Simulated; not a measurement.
**Elastic-constant calculation of Li**

Li (P6₃/mmc, 2 atoms in the cell), computed with DFT, PBEsol, all-electron LAPW, no spin polarisation.

The structure derives from an entry of the Crystallography Open Database. Figures and captions count atoms from 1; the log counts them from 0 in places.

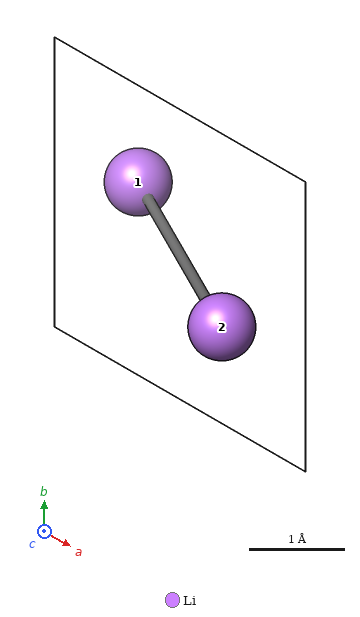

Fig. 1: The structure (ball-and-stick view of the cell of the calculation, along the c axis; atoms are numbered from 1 in the order of the input).

## Input
```yaml
crystal:
  lattice:
    - [3.05024184788, 0.0, 0.0]
    - [-1.52512092394, 2.64158692795, 0.0]
    - [0.0, 0.0, 5.00520683488]
  atoms:
    - { symbol: Li, position: [0.333333333333, 0.666666666667, 0.25] }
    - { symbol: Li, position: [0.666666666667, 0.333333333333, 0.75] }
kpoints:
  mp_grid: { grid: [18, 18, 10] }
scf:
  occupations: { method: fermi_dirac, width: 0.05 }
  mixing: { preconditioner: local_kerker }
hamiltonian:
  xc: pbesol
  pseudopotentials: { kind: all_electron, lapw: { basis_error: 0.001 } }
elastic:
  mode: clamped_ion
  stencil: two_point
  amplitude: 0.008
accuracy: low
```

Run as:
```bash
dft run input.yaml --threads 1 --pin off --max-ram 2048MiB --backend cpu --events-out ev --progress --plain --runs-dir out
```

## The program's output
```
LAPW: plane waves up to 4.402 Å⁻¹, error target 1.0e-3 eV per atom; small_component_spin mean_spin; Li in spheres of 1.479 Å, 3 of its electrons in bands, Dirac shells [] (how accurate: hamiltonian.pseudopotentials.lapw.basis_error, Limitations)
Engine: dft, x86_64-unknown-linux-gnu
Pseudopotentials: kind: all_electron
Pseudopotential: Li, LAPW, valence charge 3, lapw/all_electron/scalar/gaussian/Li, Koelling and Harmon's equation, gaussian nucleus
Functional definition: PBEsol
  exchange = pbesol_x
  correlation = pbesol_c
Crystal: 2 atoms, lattice volume = 40.329 Å³
Basis set: ecut = 73.82084347765188 eV, 55 PW (Γ), exchange–correlation at level 2
Bands: 7, of which v1, the nominal top of the filled ones, is band 3 counted from 1 (2 counted from 0)
Symmetry: 24 space group operations
Space group: P63/mmc (ITA 194), of the structure as read, at distance tolerance 3.4e-5 Å
k-points: 222 of 3240
Non-local potential: Li, projectors of the file, none
Initial density: superposition of atomic densities (chi_scale 0.1, normalization cell)
Initial wavefunctions: plane waves of lowest kinetic energy (no species holds an atomic orbital)
Functional: x = pbesol(κ = 0.804, μ = 0.12345679012345678), c = pbesol(β = 0.046)
iter 1 solved again at ethr=2.52e-5 eV; its pass at ethr=1.00e-1 eV (dr2=1.51e-3 eV) is discarded
SCF iter   1: F=—  HF=-406.008009 eV  |F-HF|=—  |Δ(HF+E_count)|=         —  Δρ=1.84e-3  dr2=1.49e-3  ethr=2.52e-5  ⟨swp⟩=4.3  Hψ=14035  notcnv=0
SCF iter   2: F=—  HF=-406.005994 eV  |F-HF|=—  |Δ(HF+E_count)|=   2.02e-3  Δρ=1.11e-3  dr2=5.88e-4  ethr=2.49e-5  ⟨swp⟩=2.0  Hψ=4747  notcnv=0
iter 3 solved again at ethr=6.07e-7 eV; its pass at ethr=9.80e-6 eV (dr2=3.64e-5 eV) is discarded
SCF iter   3: F=—  HF=-406.005575 eV  |F-HF|=—  |Δ(HF+E_count)|=   4.19e-4  Δρ=2.50e-4  dr2=3.63e-5  ethr=6.07e-7  ⟨swp⟩=2.0  Hψ=7928  notcnv=0
SCF iter   4: F=—  HF=-406.005582 eV  |F-HF|=—  |Δ(HF+E_count)|=   7.71e-6  Δρ=5.26e-5  dr2=1.62e-6  ethr=6.06e-7  ⟨swp⟩=2.0  Hψ=4761  notcnv=0
SCF iter   5: F=—  HF=-406.005583 eV  |F-HF|=—  |Δ(HF+E_count)|=   3.73e-7  Δρ=3.70e-6  dr2=4.21e-9  ethr=2.70e-8  ⟨swp⟩=2.0  Hψ=4761  notcnv=0
SCF iter   6: F=—  HF=-406.005583 eV  |F-HF|=—  |Δ(HF+E_count)|=  6.69e-10  Δρ=5.09e-7  dr2=1.03e-10  ethr=7.02e-11  ⟨swp⟩=2.2  Hψ=4811  notcnv=0
SCF iter   7: F=—  HF=-406.005583 eV  |F-HF|=—  |Δ(HF+E_count)|=  3.71e-11  Δρ=5.62e-8  dr2=1.37e-12  ethr=1.72e-12  ⟨swp⟩=2.0  Hψ=4767  notcnv=0
SCF iter   8: F=-406.005583 eV  HF=-406.005583 eV  |F-HF|=2.22e-12  |Δ(HF+E_count)|=  4.21e-12  Δρ=4.59e-9  dr2=8.27e-15  ethr=1.00e-12  ⟨swp⟩=2.0  Hψ=4761  notcnv=0
SCF 1 converged in 8 iterations: F = -406.005583 eV  dr2 = 8.27e-15
Crystal: 2 atoms, lattice volume = 40.007 Å³
Basis set: ecut = 74.2171981866982 eV, 55 PW (Γ), exchange–correlation at level 2
Symmetry: 8 space group operations
k-points: 546 of 3240
Initial density: handed on by an earlier stage of this run
Initial wavefunctions: plane waves of lowest kinetic energy (no species holds an atomic orbital; no wavefunctions were taken with the density)
iter 1 solved again at ethr=2.34e-8 eV; its pass at ethr=1.00e-1 eV (dr2=1.41e-6 eV) is discarded
SCF iter   1: F=—  HF=-406.005300 eV  |F-HF|=—  |Δ(HF+E_count)|=         —  Δρ=3.68e-5  dr2=7.34e-7  ethr=2.34e-8  ⟨swp⟩=7.4  Hψ=42716  notcnv=0
SCF iter   2: F=—  HF=-406.005300 eV  |F-HF|=—  |Δ(HF+E_count)|=   1.46e-8  Δρ=2.37e-5  dr2=3.12e-7  ethr=1.22e-8  ⟨swp⟩=2.0  Hψ=11540  notcnv=0
iter 3 solved again at ethr=9.38e-11 eV; its pass at ethr=5.21e-9 eV (dr2=5.63e-9 eV) is discarded
SCF iter   3: F=—  HF=-406.005300 eV  |F-HF|=—  |Δ(HF+E_count)|=   2.29e-8  Δρ=3.15e-6  dr2=5.64e-9  ethr=9.38e-11  ⟨swp⟩=2.0  Hψ=19312  notcnv=0
SCF iter   4: F=—  HF=-406.005300 eV  |F-HF|=—  |Δ(HF+E_count)|=   1.32e-9  Δρ=2.33e-7  dr2=2.10e-11  ethr=9.38e-11  ⟨swp⟩=2.0  Hψ=11540  notcnv=0
SCF iter   5: F=—  HF=-406.005300 eV  |F-HF|=—  |Δ(HF+E_count)|=  2.46e-11  Δρ=7.55e-8  dr2=2.41e-12  ethr=1.00e-12  ⟨swp⟩=2.0  Hψ=11540  notcnv=0
SCF iter   6: F=-406.005300 eV  HF=-406.005300 eV  |F-HF|=4.55e-13  |Δ(HF+E_count)|=  8.36e-12  Δρ=1.25e-8  dr2=8.18e-14  ethr=1.00e-12  ⟨swp⟩=2.0  Hψ=11540  notcnv=0
SCF 2 converged in 6 iterations: F = -406.005300 eV  dr2 = 8.18e-14
Crystal: 2 atoms, lattice volume = 40.652 Å³
Basis set: ecut = 73.42973852457459 eV, 55 PW (Γ), exchange–correlation at level 2
iter 1 solved again at ethr=2.35e-8 eV; its pass at ethr=1.00e-1 eV (dr2=1.41e-6 eV) is discarded
SCF iter   1: F=—  HF=-406.005416 eV  |F-HF|=—  |Δ(HF+E_count)|=         —  Δρ=3.50e-5  dr2=6.77e-7  ethr=2.35e-8  ⟨swp⟩=7.4  Hψ=42724  notcnv=0
SCF iter   2: F=—  HF=-406.005416 eV  |F-HF|=—  |Δ(HF+E_count)|=   3.75e-8  Δρ=2.25e-5  dr2=2.88e-7  ethr=1.13e-8  ⟨swp⟩=2.0  Hψ=11726  notcnv=0
iter 3 solved again at ethr=8.72e-11 eV; its pass at ethr=4.80e-9 eV (dr2=5.23e-9 eV) is discarded
SCF iter   3: F=—  HF=-406.005416 eV  |F-HF|=—  |Δ(HF+E_count)|=   3.45e-8  Δρ=3.00e-6  dr2=5.24e-9  ethr=8.72e-11  ⟨swp⟩=2.0  Hψ=19496  notcnv=0
SCF iter   4: F=—  HF=-406.005416 eV  |F-HF|=—  |Δ(HF+E_count)|=  6.23e-10  Δρ=2.18e-7  dr2=1.77e-11  ethr=8.72e-11  ⟨swp⟩=2.0  Hψ=11726  notcnv=0
SCF iter   5: F=—  HF=-406.005416 eV  |F-HF|=—  |Δ(HF+E_count)|=  1.52e-11  Δρ=6.25e-8  dr2=1.78e-12  ethr=1.00e-12  ⟨swp⟩=2.0  Hψ=11726  notcnv=0
SCF iter   6: F=-406.005416 eV  HF=-406.005416 eV  |F-HF|=2.27e-13  |Δ(HF+E_count)|=  5.68e-13  Δρ=7.28e-9  dr2=2.42e-14  ethr=1.00e-12  ⟨swp⟩=2.0  Hψ=11726  notcnv=0
SCF 3 converged in 6 iterations: F = -406.005416 eV  dr2 = 2.42e-14
iter 1 solved again at ethr=1.60e-8 eV; its pass at ethr=1.00e-1 eV (dr2=9.62e-7 eV) is discarded
SCF iter   1: F=—  HF=-406.005259 eV  |F-HF|=—  |Δ(HF+E_count)|=         —  Δρ=4.66e-5  dr2=1.23e-6  ethr=1.60e-8  ⟨swp⟩=7.6  Hψ=17779  notcnv=0
SCF iter   2: F=—  HF=-406.005259 eV  |F-HF|=—  |Δ(HF+E_count)|=   5.62e-8  Δρ=3.02e-5  dr2=5.24e-7  ethr=1.60e-8  ⟨swp⟩=2.0  Hψ=4713  notcnv=0
iter 3 solved again at ethr=1.04e-10 eV; its pass at ethr=8.73e-9 eV (dr2=6.23e-9 eV) is discarded
SCF iter   3: F=—  HF=-406.005259 eV  |F-HF|=—  |Δ(HF+E_count)|=   5.92e-8  Δρ=3.39e-6  dr2=6.23e-9  ethr=1.04e-10  ⟨swp⟩=2.0  Hψ=7874  notcnv=0
SCF iter   4: F=—  HF=-406.005259 eV  |F-HF|=—  |Δ(HF+E_count)|=  4.29e-10  Δρ=1.85e-7  dr2=7.78e-12  ethr=1.04e-10  ⟨swp⟩=2.0  Hψ=4713  notcnv=0
SCF iter   5: F=—  HF=-406.005259 eV  |F-HF|=—  |Δ(HF+E_count)|=  1.08e-12  Δρ=4.68e-8  dr2=5.06e-13  ethr=1.00e-12  ⟨swp⟩=2.0  Hψ=4713  notcnv=0
SCF iter   6: F=-406.005259 eV  HF=-406.005259 eV  |F-HF|=1.02e-12  |Δ(HF+E_count)|=  7.39e-13  Δρ=6.00e-9  dr2=1.41e-14  ethr=1.00e-12  ⟨swp⟩=2.0  Hψ=4713  notcnv=0
SCF 4 converged in 6 iterations: F = -406.005259 eV  dr2 = 1.41e-14
iter 1 solved again at ethr=3.96e-8 eV; its pass at ethr=1.00e-1 eV (dr2=2.38e-6 eV) is discarded
SCF iter   1: F=—  HF=-406.005400 eV  |F-HF|=—  |Δ(HF+E_count)|=         —  Δρ=4.23e-5  dr2=1.04e-6  ethr=3.96e-8  ⟨swp⟩=7.2  Hψ=17265  notcnv=0
SCF iter   2: F=—  HF=-406.005400 eV  |F-HF|=—  |Δ(HF+E_count)|=   3.97e-8  Δρ=2.74e-5  dr2=4.47e-7  ethr=1.74e-8  ⟨swp⟩=2.0  Hψ=4782  notcnv=0
iter 3 solved again at ethr=9.26e-11 eV; its pass at ethr=7.45e-9 eV (dr2=5.56e-9 eV) is discarded
SCF iter   3: F=—  HF=-406.005400 eV  |F-HF|=—  |Δ(HF+E_count)|=   2.68e-8  Δρ=3.14e-6  dr2=5.55e-9  ethr=9.26e-11  ⟨swp⟩=2.0  Hψ=7944  notcnv=0
SCF iter   4: F=—  HF=-406.005400 eV  |F-HF|=—  |Δ(HF+E_count)|=   1.75e-9  Δρ=1.69e-7  dr2=5.96e-12  ethr=9.26e-11  ⟨swp⟩=2.0  Hψ=4782  notcnv=0
SCF iter   5: F=—  HF=-406.005400 eV  |F-HF|=—  |Δ(HF+E_count)|=  4.48e-11  Δρ=3.34e-8  dr2=2.26e-13  ethr=1.00e-12  ⟨swp⟩=2.0  Hψ=4782  notcnv=0
SCF iter   6: F=-406.005400 eV  HF=-406.005400 eV  |F-HF|=1.08e-12  |Δ(HF+E_count)|=  4.38e-12  Δρ=1.37e-9  dr2=7.46e-16  ethr=1.00e-12  ⟨swp⟩=2.0  Hψ=4782  notcnv=0
SCF 5 converged in 6 iterations: F = -406.005400 eV  dr2 = 7.46e-16
Basis set: ecut = 73.8216309104814 eV, 55 PW (Γ), exchange–correlation at level 2
Symmetry: 4 space group operations
k-points: 866 of 3240
iter 1 solved again at ethr=1.84e-8 eV; its pass at ethr=1.00e-1 eV (dr2=1.11e-6 eV) is discarded
SCF iter   1: F=—  HF=-406.005551 eV  |F-HF|=—  |Δ(HF+E_count)|=         —  Δρ=2.21e-5  dr2=2.22e-7  ethr=1.84e-8  ⟨swp⟩=7.6  Hψ=68475  notcnv=1
SCF iter   2: F=—  HF=-406.005551 eV  |F-HF|=—  |Δ(HF+E_count)|=   4.72e-8  Δρ=1.39e-5  dr2=9.12e-8  ethr=3.71e-9  ⟨swp⟩=2.0  Hψ=18468  notcnv=0
iter 3 solved again at ethr=5.92e-12 eV; its pass at ethr=1.52e-9 eV (dr2=3.55e-10 eV) is discarded
SCF iter   3: F=—  HF=-406.005551 eV  |F-HF|=—  |Δ(HF+E_count)|=   2.79e-8  Δρ=9.78e-7  dr2=3.58e-10  ethr=5.92e-12  ⟨swp⟩=2.0  Hψ=30841  notcnv=0
SCF iter   4: F=—  HF=-406.005551 eV  |F-HF|=—  |Δ(HF+E_count)|=  3.94e-10  Δρ=9.11e-8  dr2=1.84e-12  ethr=5.92e-12  ⟨swp⟩=2.0  Hψ=18468  notcnv=0
SCF iter   5: F=-406.005551 eV  HF=-406.005551 eV  |F-HF|=4.55e-13  |Δ(HF+E_count)|=  8.81e-12  Δρ=1.67e-8  dr2=7.07e-14  ethr=1.00e-12  ⟨swp⟩=2.0  Hψ=18468  notcnv=0
SCF 6 converged in 5 iterations: F = -406.005551 eV  dr2 = 7.07e-14
iter 1 solved again at ethr=1.32e-8 eV; its pass at ethr=1.00e-1 eV (dr2=7.91e-7 eV) is discarded
SCF iter   1: F=—  HF=-406.005551 eV  |F-HF|=—  |Δ(HF+E_count)|=         —  Δρ=2.21e-5  dr2=2.22e-7  ethr=1.32e-8  ⟨swp⟩=7.7  Hψ=69527  notcnv=1
SCF iter   2: F=—  HF=-406.005551 eV  |F-HF|=—  |Δ(HF+E_count)|=   4.75e-8  Δρ=1.39e-5  dr2=9.12e-8  ethr=3.71e-9  ⟨swp⟩=2.0  Hψ=18468  notcnv=0
iter 3 solved again at ethr=5.83e-12 eV; its pass at ethr=1.52e-9 eV (dr2=3.50e-10 eV) is discarded
SCF iter   3: F=—  HF=-406.005551 eV  |F-HF|=—  |Δ(HF+E_count)|=   2.78e-8  Δρ=9.73e-7  dr2=3.52e-10  ethr=5.83e-12  ⟨swp⟩=2.0  Hψ=30841  notcnv=0
SCF iter   4: F=—  HF=-406.005551 eV  |F-HF|=—  |Δ(HF+E_count)|=  4.11e-10  Δρ=9.04e-8  dr2=1.85e-12  ethr=5.83e-12  ⟨swp⟩=2.0  Hψ=18468  notcnv=0
SCF iter   5: F=-406.005551 eV  HF=-406.005551 eV  |F-HF|=2.27e-13  |Δ(HF+E_count)|=  5.00e-12  Δρ=1.66e-8  dr2=7.03e-14  ethr=1.00e-12  ⟨swp⟩=2.0  Hψ=18468  notcnv=0
SCF 7 converged in 5 iterations: F = -406.005551 eV  dr2 = 7.03e-14
SCF converged after 8 iterations
Free energy (F): -406.005583 eV
Harris-Foulkes:  -406.005583 eV  (|F-HF|=2.22e-12)
Internal energy: -405.997921 eV  (E = F + TS)
E sigma→0 (E₀):  -406.001752 eV
Entropy (-TS):   -0.007661 eV (-3.831 meV/atom)
Fermi energy:    0.918232 eV
--- Per-component energies (eV) ---
  E_band       = -180.952281
  E_kinetic    = 402.293296
  E_xc         = -97.745976
  E_electrostatic = -710.545241  (all electrons and nuclei)
  E_smearing   = -0.007661  (= −TS)
  E_closure    = 0.000000  (closes the sum)
  E_atoms      = -402.065377  (free atoms, spherical and without spin; not in F)
  Σ components = -406.005583   (vs F -406.005583, Δ=0.00e0)
  Basis errors (estimates in eV, not in F): energy 3.7e-4 per atom: plane waves 3.7e-4 (1.9e-4 summed), levels above the bands 8.6e-57, relativity 2.5e-9, radial functions 1.4e-6, core shells 0.0e0; eigenvalues (radial functions only) 1.9e-5; not estimated: angular momenta, meshes, grids; target (lapw.basis_error) 1.0e-3; muffin-tin radii Li 1.479 Å
--- Forces (eV/Å), atoms counted from 1 ---
  atom   1  Li     0.00000000     0.00000000     0.00000000
  atom   2  Li     0.00000000     0.00000000     0.00000000
  max |Σ_I F_I| component: 0.00e0 eV/Å
--- Stress (GPa, compression-positive) ---
        0.026984       0.000000       0.000000
        0.000000       0.026984       0.000000
        0.000000       0.000000       0.034805
  P = ⅓ Tr σ = 0.0296 GPa (0.296 kbar)
--- Band table (eV; the first three rows and the last of 222) ---
  k-point 0: bands = ["-45.0243", "-45.0053", "-2.6472", "0.8796", "3.8184", "13.5258", "13.5258"]
  k-point 1: bands = ["-45.0239", "-45.0058", "-2.6028", "0.6261", "4.1788", "13.5695", "13.5695"]
  k-point 2: bands = ["-45.0225", "-45.0072", "-2.4695", "0.0839", "5.0415", "13.4583", "13.6983"]
  k-point 221: bands = ["-45.0002", "-45.0002", "3.1060", "3.1060", "3.6943", "3.6943", "7.2057"]
--- Elastic constants: 3 strain directions × 2 members + reference (group order 24) ---
  dense FFT box of the reference and of every strained cell: 10×10×16
  strains applied: 11, 33, 23; error gains: componentwise 1.00 (the most a stress slope's error grows in a printed constant), spectral 1.41 (1 for all six strains in a standard setting)
  C = ∂σ_k/∂η_j (tension-positive GPa; Voigt order 11 22 33 23 13 12):
        27.818      8.154      5.053      0.000      0.000      0.000
         8.154     27.818      5.053      0.000      0.000     -0.000
         5.060      5.060     31.401      0.000      0.000      0.000
         0.000      0.000      0.000      3.884      0.000      0.000
         0.000      0.000      0.000      0.000      3.884      0.000
         0.000     -0.000      0.000      0.000      0.000      9.832
  reference stress σ⁰ (GPa):     -0.027     -0.027     -0.035      0.000      0.000      0.000
  no Pulay correction (none for the plane-wave cutoff is built on LAPW): the batch's stresses and constants are at fixed plane waves
  C* (energy form; C + prestress term) asymmetry max|C*_kj − C*_jk| = 1.027e-3 GPa — a small one proves nothing (zero by symmetry where the batch's group is 432, −43m or m−3m); a large one is finite-difference/SCF noise where every solve meets its electron count
  moduli (Voigt/Reuss/Hill, GPa): K = 13.73/13.73/13.73   G = 8.10/6.29/7.20   E = 18.38   ν = 0.277
  mechanically stable: yes (min eigenvalue of sym C = 3.88 GPa)
  where every solve meets its electron count the energy-path curvature estimates C_jj along a normal strain and C_jj − ¼(σ⁰_aa + σ⁰_bb) along a shear (ab), closely only under elastic.basis: deformed
  strain η (Voigt 11):  stress-route row diagonal C_11 = 27.82 GPa, energy-path curvature d²(F+E_count)/dδ²/Ω₀ = 27.85 GPa
         δ    σ_11 (GPa)             F (eV)   n_scf  n_hpsi   n_pw
    -8.000e-3      -0.2550        -406.0053004       6  114094     63
     8.000e-3       0.1901        -406.0054165       6  115082     63
  strain η (Voigt 33):  stress-route row diagonal C_33 = 31.40 GPa, energy-path curvature d²(F+E_count)/dδ²/Ω₀ = 31.44 GPa
         δ    σ_33 (GPa)             F (eV)   n_scf  n_hpsi   n_pw
    -8.000e-3      -0.2858        -406.0052593       6   46909     63
     8.000e-3       0.2166        -406.0053997       6   46753     63
  strain η (Voigt 23):  stress-route row diagonal C_44 = 3.88 GPa, energy-path curvature d²(F+E_count)/dδ²/Ω₀ = 3.90 GPa
         δ    σ_23 (GPa)             F (eV)   n_scf  n_hpsi   n_pw
    -8.000e-3      -0.0311        -406.0055513       5  164066     63
     8.000e-3       0.0311        -406.0055513       5  165108     63
```

## File elastic.tsv
```
# convention: tension-positive GPa; Voigt order 11 22 33 23 13 12; engineering shear strains; stresses and constants hold the Pulay correction, whose part of sigma0, of c and of each member's stress the lines and columns named pulay_correction_..._gpa give (of
# sigma0_gpa = -2.6984286414e-2 -2.6984286414e-2 -3.4805383400e-2 0.0000000000e0 0.0000000000e0 0.0000000000e0
# pulay_correction_withheld = augmented_plane_waves
# c_energy_asymmetry_gpa = 1.0265535059e-3
# group_order = 24
# error_gain_componentwise = 1.0000000000e0	error_gain_spectral = 1.4142135624e0
# k_voigt_gpa = 1.3730145513e1	k_reuss_gpa = 1.3729479703e1	k_hill_gpa = 1.3729812608e1
# g_voigt_gpa = 8.1044388185e0	g_reuss_gpa = 6.2909339065e0	g_hill_gpa = 7.1976863625e0
# youngs_gpa = 1.8381046191e1	poisson = 2.7687184917e-1
# min_eigenvalue_gpa = 3.8836212504e0	stable = true
# k	c_k1_gpa	c_k2_gpa	c_k3_gpa	c_k4_gpa	c_k5_gpa	c_k6_gpa	c_energy_k1_gpa	c_energy_k2_gpa	c_energy_k3_gpa	c_energy_k4_gpa	c_energy_k5_gpa	c_energy_k6_gpa	pulay_correction_c_k1_gpa	pulay_correction_c_k2_gpa	pulay_correction_c_k3_gpa	pulay_correction_c_k4_gpa	pu
```

## Summary

| quantity | value |
| --- | --- |
| outcome | converged |
| space group (tolerance 0.01 Å) | P6₃/mmc (194) |
| electrons in bands (core shells apart) | 6 |
| free energy | −406.0056 eV |
| Fermi energy | 0.918 eV |
| pressure | 0.03 GPa |
| largest force (length of the vector) | under 0.001 eV/Å |
| hardware | 1 thread of Intel Xeon (Sapphire Rapids), 64 GiB of memory available, shared host |
| wall time | 43 s |
| peak memory | 0.42 GiB |

Settings chosen away from the usual ones: scf.mixing.preconditioner = "local_kerker", accuracy = "low". These settings are looser than, or depart from, a standard set-up, so the numbers are not reference values for this system. The input asks for low accuracy.
